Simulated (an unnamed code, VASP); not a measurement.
# HfS3 in two plane-wave programs, part 3 of 3

One calculation is typed for both programs; each brings its own data sets and cutoff. How far apart do they land?

VASP 6.6.1 and the unnamed code.

So far. Step 7 (VASP: band structure, r2SCAN): The run ends at a pressure of 1.60 GPa, with forces up to 0.30 eV/Å. Step 10 (VASP: band structure, r2SCAN, spin-orbit coupling): The run ends at a pressure of 1.58 GPa, with forces up to 0.30 eV/Å.

## Step 11: unnamed code: band structure, r2SCAN, spin-orbit coupling

Level of this step: the unnamed code beside VASP: Kohn-Sham DFT, plane waves, r2SCAN, spin-orbit coupling (unnamed code).

The same cell, functional, mesh and smearing now go to the unnamed code, which takes its cutoff from its data sets.

Contents of input.yaml:

```yaml
crystal:
  lattice:
    - [5.1340115123, 0.0, 0.0]
    - [0.0, 3.59888445, 0.0]
    - [-1.205881944, 0.0, 9.0894540011]
  atoms:
    - { symbol: Hf, position: [0.7150253671, 0.25, 0.3522013354] }
    - { symbol: Hf, position: [0.2849746329, 0.75, 0.6477986646] }
    - { symbol: S, position: [0.4741911717, 0.75, 0.1847290075] }
    - { symbol: S, position: [0.5258088283, 0.25, 0.8152709925] }
    - { symbol: S, position: [0.7624604612, 0.75, 0.5531895672] }
    - { symbol: S, position: [0.2375395388, 0.25, 0.4468104328] }
    - { symbol: S, position: [0.1215191393, 0.25, 0.8141795028] }
    - { symbol: S, position: [0.8784808607, 0.75, 0.1858204972] }
hamiltonian:
  xc: r2scan
  pseudopotentials: { kind: paw_fr }
magnetization:
  noncollinear: true
  spin_orbit: true
kpoints:
  mp_grid: { grid: [4, 6, 2] }
  band_path:
    path:
      - [0.0, 0.0, 0.0]
      - [0.0, 0.0, 0.21429]
      - [0.0, 0.0, 0.42857]
      - [0.0, 0.0, 0.5]
      - [-0.06733, 0.0, 0.51582]
      - [-0.26933, 0.0, 0.56326]
      - [-0.47133, 0.0, 0.61071]
      - [-0.47952, 0.0, 0.57908]
      - [-0.49181, 0.0, 0.53163]
      - [-0.5, 0.0, 0.5]
      - [-0.5, 0.21429, 0.5]
      - [-0.5, 0.42857, 0.5]
      - [-0.5041, 0.5, 0.48418]
      - [-0.51638, 0.5, 0.43674]
      - [-0.52867, 0.5, 0.38929]
      - [-0.52048, 0.5, 0.27807]
      - [-0.50819, 0.5, 0.11123]
      - [-0.5, 0.5, 0.0]
      - [-0.5, 0.28571, 0.0]
      - [-0.5, 0.07143, 0.0]
      - [-0.5041, 0.0, 0.05561]
      - [-0.51638, 0.0, 0.22245]
      - [-0.52867, 0.0, 0.38929]
      - [-0.33667, 0.5, 0.57908]
      - [-0.13467, 0.5, 0.53163]
      - [0.0, 0.5, 0.5]
      - [0.0, 0.5, 0.28571]
      - [0.0, 0.5, 0.07143]
      - [0.0, 0.07143, 0.5]
      - [0.0, 0.28571, 0.5]
      - [0.0, 0.5, 0.5]
    npoints: 1
scf:
  occupations: { method: gaussian, width: 0.03 }
  n_extra_bands: 20
output:
  forces: true
  stress: true
  eigenvalues: true
```

On the command line:

```
dft run input.yaml --threads 4 --pin off --max-ram 9216MiB --backend cpu --events-out ev --progress --plain --runs-dir out
```

Numbers of over 12 decimals in the logs are rounded to 6 here.

Log:

```text
[...]
non-collinear run that drives no moment, with spin-orbit: no starting moment large enough to seed its density (crystal.atoms[].spin), no starting occupations that ask for one, no magnetisation constraint and no magnetic field, so the semilocal B_xc is pinned to zero
Crystal: 8 atoms, lattice volume = 167.943 Å³
[...]
k-point 1: bands = [... 84 lower, 8.2451, 8.2451, 8.4837, 8.4837, 9.9927, 9.9927, 10.8617, 10.8617, ... 16 higher]
  k-point 2: bands = [... 84 lower, 8.0418, 8.0418, 8.1344, 8.1344, 10.9536, 10.9536, 11.4538, 11.4538, ... 16 higher]
  k-point 23: bands = [... 84 lower, 7.4206, 7.4206, 7.4206, 7.4206, 10.6060, 10.6060, 10.6060, 10.6060, ... 16 higher]
[key lines of the parts left out:]
SCF converged after 10 iterations
Magnetization: |M| = 0.0000 μB,  M = (+0.0000, +0.0000, +0.0000) μB
Free energy (F): -36859.079280 eV
Fermi energy:    9.252817 eV
P = ⅓ Tr σ = 2.3439 GPa (23.439 kbar)
```

The job ended after 2.4 min (4 threads of Arm Neoverse V1, shared host; peak memory 2.4 GiB).

## Step 12: Side by side

What differs besides the data sets and the points named for the pairs above, as far as they apply: spin-orbit coupling enters by fully relativistic files in the unnamed code and inside the spheres in VASP; the data sets hold 88 valence electrons in the unnamed code (fully relativistic PAW (standard-fr) files) and 56 in VASP. Total energies have different zeros and are not compared.

Both answers:

```tsv
quantity	unnamed code	VASP	difference
pressure (GPa)	2.34	1.58	+0.76
gap over the path points (eV)	1.480	1.480	0.000
```

Forces (eV/Å; atoms numbered as in POSCAR):

```tsv
atom	unnamed code x, y, z	VASP x, y, z
Hf1	0.000, 0.000, 0.015	0.000, 0.000, 0.003
Hf2	0.000, 0.000, -0.015	0.000, 0.000, -0.003
S3	-0.097, 0.000, -0.320	0.060, 0.000, -0.271
S4	0.097, 0.000, 0.320	-0.060, 0.000, 0.271
S5	0.000, 0.000, 0.062	0.000, 0.000, 0.024
S6	0.000, 0.000, -0.062	0.000, 0.000, -0.024
S7	-0.103, 0.000, 0.340	0.054, 0.000, 0.293
S8	0.103, 0.000, -0.340	-0.054, 0.000, -0.293
```

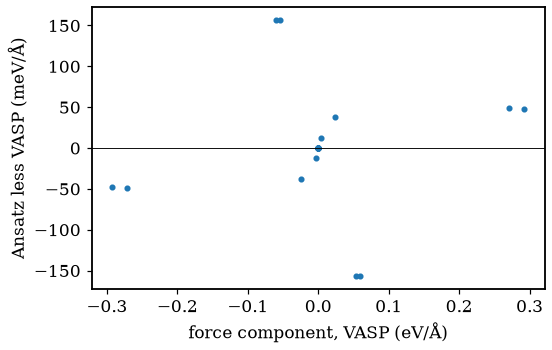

Difference of the force components against their size.

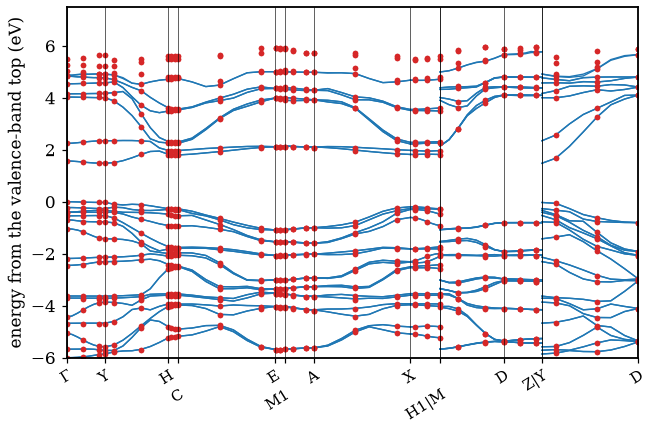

Bands from VASP (lines) and levels from the unnamed code (dots). Dots without a line are higher empty bands that the VASP plot leaves out.

Levels at points of the path, from each program's valence-band top (eV; 8 filled, then empty):

```tsv
k (reciprocal lattice)	unnamed code	VASP
0.000 0.000 0.000	-0.41 -0.41 -0.40 -0.40 -0.23 -0.23 0.00 0.00 1.57 1.57 2.25 2.25 4.04 4.04	-0.41 -0.41 -0.40 -0.40 -0.22 -0.22 0.00 0.00 1.57 1.57 2.25 2.25 4.03 4.03
0.000 0.000 0.214	-0.40 -0.40 -0.36 -0.36 -0.24 -0.24 -0.01 -0.01 1.53 1.53 2.29 2.29 4.03 4.03	-0.40 -0.40 -0.36 -0.36 -0.24 -0.24 -0.01 -0.01 1.53 1.53 2.29 2.29 4.02 4.02
0.000 0.000 0.429	-0.41 -0.41 -0.33 -0.33 -0.27 -0.27 -0.03 -0.03 1.48 1.48 2.35 2.35 4.01 4.01	-0.41 -0.41 -0.33 -0.33 -0.26 -0.26 -0.03 -0.03 1.48 1.48 2.34 2.34 4.00 4.00
0.000 0.000 0.500	-0.41 -0.41 -0.33 -0.33 -0.27 -0.27 -0.03 -0.03 1.48 1.48 2.35 2.35 4.01 4.01	-0.41 -0.41 -0.33 -0.33 -0.26 -0.26 -0.03 -0.03 1.48 1.48 2.35 2.35 4.00 4.00
-0.067 0.000 0.516	-0.41 -0.41 -0.37 -0.37 -0.21 -0.21 -0.09 -0.09 1.51 1.51 2.35 2.35 3.89 3.89	-0.41 -0.41 -0.37 -0.37 -0.21 -0.21 -0.09 -0.09 1.51 1.51 2.35 2.35 3.88 3.88
-0.269 0.000 0.563	-0.68 -0.68 -0.41 -0.41 -0.33 -0.33 -0.11 -0.11 1.82 1.82 2.34 2.34 2.88 2.88	-0.67 -0.67 -0.41 -0.41 -0.33 -0.33 -0.11 -0.11 1.82 1.82 2.34 2.34 2.89 2.89
-0.471 0.000 0.611	-0.92 -0.92 -0.48 -0.48 -0.29 -0.29 -0.27 -0.27 1.80 1.80 1.96 1.96 2.26 2.26	-0.92 -0.92 -0.48 -0.48 -0.29 -0.29 -0.27 -0.27 1.82 1.82 1.97 1.97 2.26 2.26
-0.480 0.000 0.579	-0.93 -0.93 -0.51 -0.51 -0.30 -0.30 -0.27 -0.27 1.79 1.79 1.96 1.96 2.25 2.25	-0.93 -0.93 -0.51 -0.51 -0.30 -0.30 -0.27 -0.27 1.81 1.81 1.97 1.97 2.26 2.26
-0.492 0.000 0.532	-0.94 -0.94 -0.54 -0.54 -0.30 -0.30 -0.27 -0.27 1.78 1.78 1.96 1.96 2.25 2.25	-0.94 -0.94 -0.53 -0.53 -0.30 -0.30 -0.27 -0.27 1.80 1.80 1.97 1.97 2.25 2.25
-0.500 0.000 0.500	-0.94 -0.94 -0.54 -0.54 -0.30 -0.30 -0.27 -0.27 1.78 1.78 1.96 1.96 2.25 2.25	-0.94 -0.94 -0.54 -0.54 -0.30 -0.30 -0.27 -0.27 1.80 1.80 1.97 1.97 2.25 2.25
```

The forces differ by 68 meV/Å r.m.s., which is 57.7 % of the r.m.s. force of 0.12 eV/Å (both taken over all components). Among the levels compared (up to four filled and three empty ones at each point), filled levels agree within 16 meV and empty ones within 25 meV.

## Step 13: What moves the difference

The difference is large enough to ask for its cause, so further runs change the set-up of one program at a time, as the table lists.

```tsv
run	r.m.s. force difference (meV/Å)
as above	68
cores kept as stored, as VASP does	64
The unnamed code's larger PAW set (cutoff 620 eV)	68
norm-conserving potentials (cutoff 1260 eV)	60
```

Wall times of the further runs, in the table's order: the unnamed code 2.4 min, the unnamed code 4.2 min and the unnamed code 9.7 min, on 4 threads of Arm Neoverse V1, shared host.

## Step 14: What came out

```json
{
 "r.m.s. force difference (band structure, PBE)": "69 meV/Å",
 "difference in pressure (band structure, PBE)": "0.72 GPa",
 "r.m.s. force difference (band structure, r2SCAN)": "69 meV/Å",
 "difference in pressure (band structure, r2SCAN)": "0.86 GPa",
 "r.m.s. force difference (band structure, r2SCAN, spin-orbit coupling)": "68 meV/Å",
 "difference in pressure (band structure, r2SCAN, spin-orbit coupling)": "0.76 GPa"
}
```

The r.m.s. force difference is 69 meV/Å (band structure, r2SCAN), beyond the 12 meV/Å picked in this series as the mark of a large difference. For band structure, PBE: no further run halves the r.m.s. force difference; only the unnamed code's side was varied, and the unnamed code's runs with other potentials lie closer to each other than to VASP, which for this quantity points to VASP's side; this was not tested here. For band structure, r2SCAN: no further run halves the r.m.s. force difference; only the unnamed code's side was varied, and the unnamed code's runs with other potentials lie closer to each other than to VASP, which for this quantity points to VASP's side; this was not tested here. For band structure, r2SCAN, spin-orbit coupling: no further run halves the r.m.s. force difference; only the unnamed code's side was varied, and the unnamed code's runs with other potentials lie closer to each other than to VASP, which for this quantity points to VASP's side; this was not tested here. 2 further runs on this material are not shown. How closely two codes agree says nothing of how well the functional describes the real material.

[Lines on the potential files, build, host, timing and source positions are cut from VASP's logs without a mark.]

[Logs are printed without paths, hosts, clocks, repeated set-up lines and the standing remarks that a program may print on its own settings, such as how far it seeks lower states.]

[Hosts, paths, dates, database ids (printed as entryN), source tags and the programs' standing remarks are cut or masked in the printed files.]
